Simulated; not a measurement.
# C₄H₉N: a spread of methods and bases

Aim: run C₄H₉N under a spread of inputs, and see what each costs and gives.

Computed with an electronic-structure code, Gaussian basis. Level: the settings change from run to run.

## 1. The relaxed structure

An earlier PBE0-D4 in a triple-zeta def2 set relaxation fixed the geometry.

SMILES `C=CN(C)C`, 14 atoms, charge 0, spin multiplicity 1.

Atoms are counted from 1 here; the program's logs count them from 0.

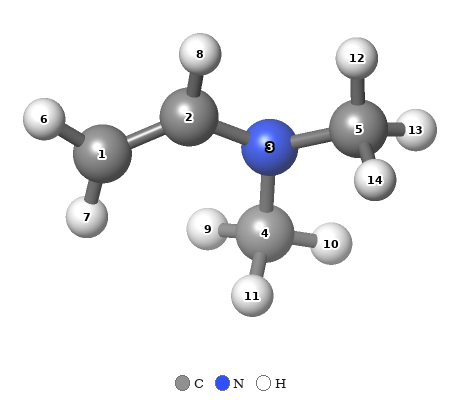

The geometry (carbon grey, nitrogen blue, hydrogen white); atoms are numbered from 1 in the order of the file.

Coordinates:

```xyz
14
C4H9N
C    -1.8655    0.8582    0.3139
C    -0.9347   -0.0374    0.6614
N     0.3736   -0.0868    0.2484
C     0.7942    0.8431   -0.7612
C     1.0158   -1.3756    0.2223
H    -2.8410    0.8159    0.7772
H    -1.6873    1.6471   -0.4047
H    -1.1862   -0.8200    1.3726
H     0.5533    1.8624   -0.4515
H     1.8749    0.7708   -0.8925
H     0.3113    0.6601   -1.7341
H     0.7032   -1.9582    1.0906
H     2.1006   -1.2529    0.2685
H     0.7749   -1.9558   -0.6819
```

## 2. r2SCAN50/def2-SVP

This run has D3(BJ) with three-body dispersion.

File in.yaml:

```yaml
crystal:
  periodic: [false, false, false]
  atoms:
    - {symbol: C, position_ang: [-1.865498, 0.858151, 0.313917]}
    - {symbol: C, position_ang: [-0.934709, -0.037422, 0.661367]}
    - {symbol: N, position_ang: [0.373603, -0.086789, 0.248379]}
    - {symbol: C, position_ang: [0.794213, 0.843119, -0.761222]}
    - {symbol: C, position_ang: [1.015814, -1.375600, 0.222273]}
    - {symbol: H, position_ang: [-2.841035, 0.815885, 0.777157]}
    - {symbol: H, position_ang: [-1.687284, 1.647087, -0.404682]}
    - {symbol: H, position_ang: [-1.186202, -0.820032, 1.372568]}
    - {symbol: H, position_ang: [0.553304, 1.862424, -0.451450]}
    - {symbol: H, position_ang: [1.874903, 0.770772, -0.892478]}
    - {symbol: H, position_ang: [0.311343, 0.660050, -1.734131]}
    - {symbol: H, position_ang: [0.703191, -1.958176, 1.090620]}
    - {symbol: H, position_ang: [2.100579, -1.252934, 0.268495]}
    - {symbol: H, position_ang: [0.774880, -1.955834, -0.681913]}
basis:
  gaussian: {orbitals: def2-SVP}
hamiltonian: {xc: {name: r2SCAN50}, dispersion: d3bjatm}
```

Command:

```bash
$ dft run in.yaml --threads 4 --pin off --events-out ev --progress --plain --max-ram 10444MiB
```

The log of the run:

```text
Functional definition: r2SCAN50
  name "r2SCAN50"
  cite "Bursch, Neugebauer, Ehlert & Grimme, J. Chem. Phys. 156, 134105 (2022) doi:10.1063/5.0086040"
  cite "Furness, Kaplan, Ning, Perdew & Sun, J. Phys. Chem. Lett. 11, 8208 (2020) doi:10.1021/acs.jpclett.0c02405"
  cite "Furness, Kaplan, Ning, Perdew & Sun, J. Phys. Chem. Lett. 11, 9248 (2020) doi:10.1021/acs.jpclett.0c03077"
  parent r2scan
  parameter a = 0.5
  parameter k0 = 0.174
  parameter k1 = 0.065
  parameter a1 = 4.9479
  exchange = (1 - a)*r2scan_x(k0 = k0, k1 = k1, a1 = a1) + a*exact_x
  correlation = r2scan_c
1404 factors; their error is unknown
mean field evaluation 1: about -5771.1942 eV, gradient 3.9e1 eV
mean field evaluation 2: about -5773.3284 eV, gradient 2.7e1 eV
mean field evaluation 4: about -5775.1619 eV, gradient 1.3e0 eV
mean field evaluation 8: about -5775.1856 eV, gradient 3.4e-1 eV
mean field evaluation 16: about -5775.1858 eV, gradient 1.6e-5 eV
mean field -5775.18583551 eV, -212.2341648935 hartree, gradient 1.6e-5 eV, S^2 0.000000; 0 other end points of the search recorded, 0 dependent functions left out
reference -5775.18584142 eV, -212.2341651106 hartree; 20, 20 occupied and 95, 95 virtual orbitals, 1404 factors
Total energy: -5775.28205716 eV, -212.2377009740 hartree
```

Run time: 1.9 s. Hardware: 4 threads of Arm Neoverse V1, shared host.

## 3. HSE06/def2-mTZVP

Options: density fitting with def2-universal-jkfit, the search for lower states set to off.

Edit in.yaml of step 2 so:

```diff
@@ -18,3 +18,5 @@
 basis:
-  gaussian: {orbitals: def2-SVP}
-hamiltonian: {xc: {name: r2SCAN50}, dispersion: d3bjatm}
+  gaussian: {orbitals: def2-mTZVP, fitting: {mean_field: def2-universal-jkfit}}
+hamiltonian: {xc: {name: HSE06}}
+scf: {lower_state_search: off}
+output: {forces: true}
```

Launched as before.

The log of the run:

```text
Functional definition: HSE06
  name "HSE06"
  cite "Heyd, Scuseria & Ernzerhof, J. Chem. Phys. 118, 8207 (2003) doi:10.1063/1.1564060"
  cite "Krukau, Vydrov, Izmaylov & Scuseria, J. Chem. Phys. 125, 224106 (2006) doi:10.1063/1.2404663"
  cite "Heyd & Scuseria, J. Chem. Phys. 120, 7274 (2004) doi:10.1063/1.1668634"
  cite "Ernzerhof & Perdew, J. Chem. Phys. 109, 3313 (1998) doi:10.1063/1.476928"
  cite "Perdew, Burke & Ernzerhof, Phys. Rev. Lett. 77, 3865 (1996) doi:10.1103/PhysRevLett.77.3865"
  parent pbe
  parameter a = 0.25
  parameter omega = 0.11/bohr
  # The whole range is PBE's own exchange, as in plane waves. The composition of these papers is wPBEh.
  exchange = pbe_x - a*pbe_x_sr(omega) + a*exact_x_sr(omega)
  correlation = pbe_c
these checks for a lower state are left out or cut short: stability, starts, cluster_reference, orbital_swaps, neighbouring_geometries, increment
539 factors; integrals over basis functions are off by at most 4.0e-1 eV
539 factors; integrals over basis functions are off by at most 1.8e-7 eV
mean field evaluation 1: about -5767.3954 eV, gradient 6.7e1 eV
mean field evaluation 2: about -5761.5958 eV, gradient 8.0e1 eV
mean field evaluation 4: about -5778.0364 eV, gradient 6.9e0 eV
mean field evaluation 8: about -5778.1355 eV, gradient 1.3e-1 eV
mean field evaluation 16: about -5778.1355 eV, gradient 1.9e-5 eV
mean field -5778.13551178 eV, -212.3425634970 hartree, gradient 2.6e-6 eV, S^2 0.000000; 0 other end points of the search recorded, 0 dependent functions left out
the calculation of the forces begins
reference -5778.13555770 eV, -212.3425651845 hartree; 20, 20 occupied and 102, 102 virtual orbitals, 539 factors
Total energy: -5778.13555770 eV, -212.3425651845 hartree
Atom 0 at    -1.865498     0.858151     0.313917 Å, force    -0.012693    -0.010906     0.008474 eV/Å
Atom 1 at    -0.934709    -0.037422     0.661367 Å, force    -0.078425    -0.012255     0.004138 eV/Å
Atom 2 at     0.373603    -0.086789     0.248379 Å, force     0.079540     0.026100     0.082995 eV/Å
Atom 3 at     0.794213     0.843119    -0.761222 Å, force     0.013503     0.035243    -0.050907 eV/Å
Atom 4 at     1.015814    -1.375600     0.222273 Å, force     0.023844    -0.057882    -0.029359 eV/Å
Atom 5 at    -2.841035     0.815885     0.777157 Å, force    -0.031544     0.021803    -0.000536 eV/Å
Atom 6 at    -1.687284     1.647087    -0.404682 Å, force    -0.035564     0.019768    -0.005380 eV/Å
Atom 7 at    -1.186202    -0.820032     1.372568 Å, force    -0.016309     0.001465     0.017034 eV/Å
Atom 8 at     0.553304     1.862424    -0.451450 Å, force     0.026461     0.001153    -0.015596 eV/Å
Atom 9 at     1.874903     0.770772    -0.892478 Å, force    -0.004303     0.020610    -0.009650 eV/Å
Atom 10 at     0.311343     0.660050    -1.734131 Å, force     0.008749     0.009596    -0.010130 eV/Å
Atom 11 at     0.703191    -1.958176     1.090620 Å, force     0.022370    -0.016839    -0.003734 eV/Å
Atom 12 at     2.100579    -1.252934     0.268495 Å, force    -0.004696    -0.019563     0.008539 eV/Å
Atom 13 at     0.774880    -1.955834    -0.681913 Å, force     0.009069    -0.018292     0.004111 eV/Å
Dipole moment:     0.271599    -0.171525    -0.083290 e Å
Checks for a lower state left out: stability, starts, cluster_reference, orbital_swaps, neighbouring_geometries, increment
```

Wall time 1.1 s (4 threads of Arm Neoverse V1, shared host).

Largest force 0.118 eV/Å, dipole 1.59 D.

## 4. PBE0/def2-SVPD

This run has D4 dispersion.

Edit in.yaml of step 3 so:

```diff
@@ -18,5 +18,4 @@
 basis:
-  gaussian: {orbitals: def2-mTZVP, fitting: {mean_field: def2-universal-jkfit}}
-hamiltonian: {xc: {name: HSE06}}
-scf: {lower_state_search: off}
+  gaussian: {orbitals: def2-SVPD}
+hamiltonian: {xc: {name: PBE0}, dispersion: d4}
 output: {forces: true}
```

The command is unchanged.

The log of the run:

```text
Functional definition: PBE0
  name "PBE0"
  cite "Adamo & Barone, J. Chem. Phys. 110, 6158 (1999) doi:10.1063/1.478522"
  cite "Perdew, Burke & Ernzerhof, Phys. Rev. Lett. 77, 3865 (1996) doi:10.1103/PhysRevLett.77.3865"
  parent pbe
  parameter a = 0.25
  parameter kappa = 0.804
  parameter beta = 0.06672455060314922
  exchange = (1 - a)*pbe_x(kappa = kappa, mu = beta*pi^2/3) + a*exact_x
  correlation = pbe_c(beta = beta)
1427 factors; their error is unknown
mean field evaluation 1: about -5766.2473 eV, gradient 5.3e1 eV
mean field evaluation 2: about -5765.0646 eV, gradient 5.6e1 eV
mean field evaluation 4: about -5773.2281 eV, gradient 3.0e0 eV
mean field evaluation 8: about -5773.2437 eV, gradient 5.4e-2 eV
mean field evaluation 16: about -5773.1975 eV, gradient 2.1e-4 eV
mean field -5773.19747824 eV, -212.1610941114 hartree, gradient 1.4e-5 eV, S^2 0.000000; 0 other end points of the search recorded, 0 dependent functions left out
the calculation of the forces begins
reference -5773.19750994 eV, -212.1610952765 hartree; 20, 20 occupied and 152, 152 virtual orbitals, 1427 factors
Total energy: -5773.41683661 eV, -212.1691553830 hartree
Atom 0 at    -1.865498     0.858151     0.313917 Å, force    -0.140334     0.113373    -0.030711 eV/Å
Atom 1 at    -0.934709    -0.037422     0.661367 Å, force     0.227478    -0.099489     0.028852 eV/Å
Atom 2 at     0.373603    -0.086789     0.248379 Å, force     0.084000    -0.052858    -0.107669 eV/Å
Atom 3 at     0.794213     0.843119    -0.761222 Å, force    -0.015759    -0.100827     0.145457 eV/Å
Atom 4 at     1.015814    -1.375600     0.222273 Å, force    -0.051868     0.170838     0.035413 eV/Å
Atom 5 at    -2.841035     0.815885     0.777157 Å, force    -0.251318    -0.017674     0.108126 eV/Å
Atom 6 at    -1.687284     1.647087    -0.404682 Å, force     0.044197     0.215358    -0.186035 eV/Å
Atom 7 at    -1.186202    -0.820032     1.372568 Å, force    -0.077558    -0.175287     0.172597 eV/Å
Atom 8 at     0.553304     1.862424    -0.451450 Å, force    -0.041484     0.217907     0.055076 eV/Å
Atom 9 at     1.874903     0.770772    -0.892478 Å, force     0.209940    -0.003054    -0.036075 eV/Å
Atom 10 at     0.311343     0.660050    -1.734131 Å, force    -0.103183    -0.044288    -0.188835 eV/Å
Atom 11 at     0.703191    -1.958176     1.090620 Å, force    -0.057481    -0.129075     0.175522 eV/Å
Atom 12 at     2.100579    -1.252934     0.268495 Å, force     0.226447     0.011735     0.011084 eV/Å
Atom 13 at     0.774880    -1.955834    -0.681913 Å, force    -0.053074    -0.106660    -0.182803 eV/Å
Dipole moment:     0.272400    -0.163775    -0.084306 e Å
```

It took 2.5 s on 4 threads of Arm Neoverse V1, shared host.

Largest force 0.288 eV/Å, dipole 1.58 D.

## 5. wB97X-V/def2-TZVPD

This run has charge -1, multiplicity 2, relativity set to none.

Edit in.yaml of step 4 so:

```diff
@@ -18,4 +18,6 @@
 basis:
-  gaussian: {orbitals: def2-SVPD}
-hamiltonian: {xc: {name: PBE0}, dispersion: d4}
+  gaussian: {orbitals: def2-TZVPD}
+total_charge: -1
+magnetization: {spin_polarized: true, initial_magnetization: 1}
+hamiltonian: {xc: {name: wB97X-V}, pseudopotentials: {relativity: none}}
 output: {forces: true}
```

Same command.

The log of the run:

```text
Functional definition: wB97X-V
  name "wB97X-V"
  cite "Mardirossian & Head-Gordon, Phys. Chem. Chem. Phys. 16, 9904 (2014) doi:10.1039/C3CP54374A"
  cite "Becke, J. Chem. Phys. 107, 8554 (1997) doi:10.1063/1.475007"
  cite "Vydrov & Van Voorhis, J. Chem. Phys. 133, 244103 (2010) doi:10.1063/1.3521275"
  parameter omega = 0.3/bohr
  parameter cx = 0.167
  parameter cx1 = 0.603
  parameter cx2 = 1.194
  parameter css0 = 0.556
  parameter css1 = -0.257
  parameter cos0 = 1.219
  parameter cos1 = -1.850
  parameter b = 6.0
  parameter c = 0.01
  exchange = spin_sum(e_x_unif_sr(omega)*poly(b97_u_x, 1 - cx, cx1, cx2)) + cx*exact_x_sr(omega) + exact_x_lr(omega)
  correlation = spin_sum(e_c_pw_same_spin*poly(b97_u_same, css0, css1))
      + integral(e_c_pw_opposite_spin*poly(b97_u_opposite, cos0, cos1)) + vv10(b, c)
1334 factors; their error is unknown
545 factors; integrals over basis functions are off by at most 2.6e-6 eV
mean field evaluation 1: about -5778.0811 eV, gradient 2.7e1 eV
mean field evaluation 2: about -5778.7523 eV, gradient 2.7e1 eV
mean field evaluation 4: about -5782.5808 eV, gradient 2.5e0 eV
mean field evaluation 8: about -5782.9384 eV, gradient 3.0e-1 eV
mean field evaluation 16: about -5782.9038 eV, gradient 1.3e-2 eV
mean field evaluation 32: about -5782.9038 eV, gradient 4.5e-4 eV
mean field evaluation 64: about -5782.7974 eV, gradient 1.5e0 eV
a density is far from that of the atoms, so the factors are made again for it
1898 factors; integrals over basis functions are off by at most 7.8e-4 eV
545 factors; integrals over basis functions are off by at most 2.5e-6 eV
mean field -5782.90373353 eV, -212.5177924141 hartree, gradient 3.2e-6 eV, S^2 0.750471; 0 other end points of the search recorded, 0 dependent functions left out
the calculation of the forces begins
reference -5782.90373632 eV, -212.5177925167 hartree; 21, 20 occupied and 245, 246 virtual orbitals, 1898 factors
Total energy: -5782.90373632 eV, -212.5177925167 hartree
Atom 0 at    -1.865498     0.858151     0.313917 Å, force    -0.279579     0.273602    -0.051475 eV/Å
Atom 1 at    -0.934709    -0.037422     0.661367 Å, force     0.437469    -0.056124     0.039376 eV/Å
Atom 2 at     0.373603    -0.086789     0.248379 Å, force    -0.508854    -0.029490     0.055680 eV/Å
Atom 3 at     0.794213     0.843119    -0.761222 Å, force     0.109196     0.191495    -0.122234 eV/Å
Atom 4 at     1.015814    -1.375600     0.222273 Å, force     0.208926    -0.210445     0.031185 eV/Å
Atom 5 at    -2.841035     0.815885     0.777157 Å, force    -0.113282    -0.038593     0.064638 eV/Å
Atom 6 at    -1.687284     1.647087    -0.404682 Å, force     0.033733     0.002623    -0.052345 eV/Å
Atom 7 at    -1.186202    -0.820032     1.372568 Å, force     0.005503    -0.048563    -0.005059 eV/Å
Atom 8 at     0.553304     1.862424    -0.451450 Å, force    -0.008709     0.170913     0.060468 eV/Å
Atom 9 at     1.874903     0.770772    -0.892478 Å, force     0.060213    -0.022540    -0.016095 eV/Å
Atom 10 at     0.311343     0.660050    -1.734131 Å, force    -0.021411    -0.051352    -0.093465 eV/Å
Atom 11 at     0.703191    -1.958176     1.090620 Å, force    -0.031313    -0.143267     0.142018 eV/Å
Atom 12 at     2.100579    -1.252934     0.268495 Å, force     0.139931    -0.017085    -0.001301 eV/Å
Atom 13 at     0.774880    -1.955834    -0.681913 Å, force    -0.031823    -0.021175    -0.051392 eV/Å
Dipole moment:    -0.827255     0.535249     0.453441 e Å
```

Wall time 1.7 min (4 threads of Arm Neoverse V1, shared host); peak memory 1.7 GiB.

Largest force 0.513 eV/Å, ⟨S²⟩ 0.750.

## 6. PBE/aug-cc-pVDZ

Set apart from the defaults: multiplicity 3, coordinates scaled by 0.92, D4 dispersion.

File in.yaml:

```yaml
crystal:
  periodic: [false, false, false]
  atoms:
    - {symbol: C, position_ang: [-1.716258, 0.789499, 0.288803]}
    - {symbol: C, position_ang: [-0.859932, -0.034428, 0.608457]}
    - {symbol: N, position_ang: [0.343715, -0.079846, 0.228509]}
    - {symbol: C, position_ang: [0.730676, 0.775669, -0.700324]}
    - {symbol: C, position_ang: [0.934549, -1.265552, 0.204491]}
    - {symbol: H, position_ang: [-2.613753, 0.750614, 0.714985]}
    - {symbol: H, position_ang: [-1.552301, 1.515320, -0.372307]}
    - {symbol: H, position_ang: [-1.091306, -0.754429, 1.262763]}
    - {symbol: H, position_ang: [0.509040, 1.713430, -0.415334]}
    - {symbol: H, position_ang: [1.724911, 0.709110, -0.821079]}
    - {symbol: H, position_ang: [0.286436, 0.607246, -1.595401]}
    - {symbol: H, position_ang: [0.646935, -1.801522, 1.003370]}
    - {symbol: H, position_ang: [1.932533, -1.152700, 0.247016]}
    - {symbol: H, position_ang: [0.712890, -1.799368, -0.627360]}
basis:
  gaussian: {orbitals: aug-cc-pVDZ}
magnetization: {spin_polarized: true, initial_magnetization: 2}
hamiltonian: {xc: {name: PBE}, dispersion: d4}
output: {forces: true}
```

Launched as before.

The log of the run:

```text
Functional definition: PBE
  name "PBE"
  cite "Perdew, Burke & Ernzerhof, Phys. Rev. Lett. 77, 3865 (1996) doi:10.1103/PhysRevLett.77.3865"
  parent pbe
  parameter kappa = 0.804
  parameter beta = 0.06672455060314922
  exchange = pbe_x(kappa = kappa, mu = beta*pi^2/3)
  correlation = pbe_c(beta = beta)
1744 factors; their error is unknown
mean field evaluation 1: about -5744.8398 eV, gradient 6.8e1 eV
mean field evaluation 2: about -5631.9691 eV, gradient 1.4e2 eV
mean field evaluation 4: about -5764.5825 eV, gradient 2.6e1 eV
mean field evaluation 8: about -5768.8563 eV, gradient 5.9e-1 eV
mean field evaluation 16: about -5768.8205 eV, gradient 1.7e-3 eV
mean field evaluation 32: about -5768.6889 eV, gradient 9.8e-1 eV
mean field -5768.82052677 eV, -212.0002441118 hartree, gradient 1.9e-5 eV, S^2 2.003776; 8 other end points of the search recorded, 0 dependent functions left out
the calculation of the forces begins
reference -5768.82057996 eV, -212.0002460666 hartree; 21, 19 occupied and 175, 177 virtual orbitals, 1744 factors
Total energy: -5769.09900182 eV, -212.0104778810 hartree
Atom 0 at    -1.716258     0.789499     0.288803 Å, force    -5.603816     6.416263    -1.888359 eV/Å
Atom 1 at    -0.859932    -0.034428     0.608457 Å, force     2.878598    -6.361152     3.449713 eV/Å
Atom 2 at     0.343715    -0.079846     0.228509 Å, force     1.170765     0.518708     0.512921 eV/Å
Atom 3 at     0.730676     0.775669    -0.700324 Å, force     1.356596     1.815873    -0.865231 eV/Å
Atom 4 at     0.934549    -1.265552     0.204491 Å, force     1.392009    -1.201420     1.163248 eV/Å
Atom 5 at    -2.613753     0.750614     0.714985 Å, force    -4.283261    -0.044794     1.781408 eV/Å
Atom 6 at    -1.552301     1.515320    -0.372307 Å, force     0.406811     3.320071    -3.064639 eV/Å
Atom 7 at    -1.091306    -0.754429     1.262763 Å, force    -1.073383    -3.178892     2.901699 eV/Å
Atom 8 at     0.509040     1.713430    -0.415334 Å, force    -0.805535     4.100257     0.936321 eV/Å
Atom 9 at     1.724911     0.709110    -0.821079 Å, force     4.253353    -0.100945    -0.744772 eV/Å
Atom 10 at     0.286436     0.607246    -1.595401 Å, force    -1.861249    -0.920858    -3.894875 eV/Å
Atom 11 at     0.646935    -1.801522     1.003370 Å, force    -1.182899    -2.568954     3.271998 eV/Å
Atom 12 at     1.932533    -1.152700     0.247016 Å, force     4.473070     0.329117     0.084641 eV/Å
Atom 13 at     0.712890    -1.799368    -0.627360 Å, force    -1.121058    -2.123273    -3.644073 eV/Å
Dipole moment:    -0.039523     0.145838     0.227715 e Å
```

Run time: 14 s. Hardware: 4 threads of Arm Neoverse V1, shared host; peak memory 0.76 GiB.

Largest force 8.726 eV/Å, dipole 1.31 D, ⟨S²⟩ 2.004.

## 7. BLYP/def2-TZVPD

This run has atoms shaken by 0.03 Å.

File in.yaml:

```yaml
crystal:
  periodic: [false, false, false]
  atoms:
    - {symbol: C, position_ang: [-1.813999, 0.930233, 0.333431]}
    - {symbol: C, position_ang: [-0.929902, -0.034131, 0.627161]}
    - {symbol: N, position_ang: [0.377234, -0.064778, 0.253279]}
    - {symbol: C, position_ang: [0.783629, 0.865515, -0.794756]}
    - {symbol: C, position_ang: [0.989029, -1.355800, 0.231453]}
    - {symbol: H, position_ang: [-2.864569, 0.843302, 0.795310]}
    - {symbol: H, position_ang: [-1.660445, 1.638161, -0.475807]}
    - {symbol: H, position_ang: [-1.191401, -0.833242, 1.350777]}
    - {symbol: H, position_ang: [0.541754, 1.819668, -0.403179]}
    - {symbol: H, position_ang: [1.837602, 0.803807, -0.812792]}
    - {symbol: H, position_ang: [0.310344, 0.687522, -1.708513]}
    - {symbol: H, position_ang: [0.727380, -1.932137, 1.132982]}
    - {symbol: H, position_ang: [2.152342, -1.256388, 0.261870]}
    - {symbol: H, position_ang: [0.763880, -1.985418, -0.730460]}
basis:
  gaussian: {orbitals: def2-TZVPD}
hamiltonian: {xc: {name: BLYP}}
```

Same command.

The log of the run:

```text
Functional definition: BLYP
  name "BLYP"
  cite "Becke, Phys. Rev. A 38, 3098 (1988) doi:10.1103/PhysRevA.38.3098"
  cite "Lee, Yang & Parr, Phys. Rev. B 37, 785 (1988) doi:10.1103/PhysRevB.37.785"
  parameter beta = 0.0042
  parameter a = 0.04918
  parameter b = 0.132
  parameter c = 0.2533
  parameter d = 0.349
  exchange = b88_x(beta = beta)
  correlation = lyp_c(a = a, b = b, c = c, d = d)
1334 factors; their error is unknown
mean field evaluation 1: about -5764.7236 eV, gradient 8.7e1 eV
mean field evaluation 2: about -5696.8890 eV, gradient 1.7e2 eV
mean field evaluation 4: about -5781.9706 eV, gradient 2.1e1 eV
mean field evaluation 8: about -5782.9308 eV, gradient 3.6e-1 eV
mean field evaluation 16: about -5782.8746 eV, gradient 1.4e-3 eV
mean field -5782.87462848 eV, -212.5167228233 hartree, gradient 7.3e-5 eV, S^2 0.000000; 0 other end points of the search recorded, 0 dependent functions left out
reference -5782.87503423 eV, -212.5167377344 hartree; 20, 20 occupied and 246, 246 virtual orbitals, 1334 factors
Total energy: -5782.87503423 eV, -212.5167377344 hartree
```

Wall time 2.8 s (4 threads of Arm Neoverse V1, shared host).

(Continued in part 2 of 2.)
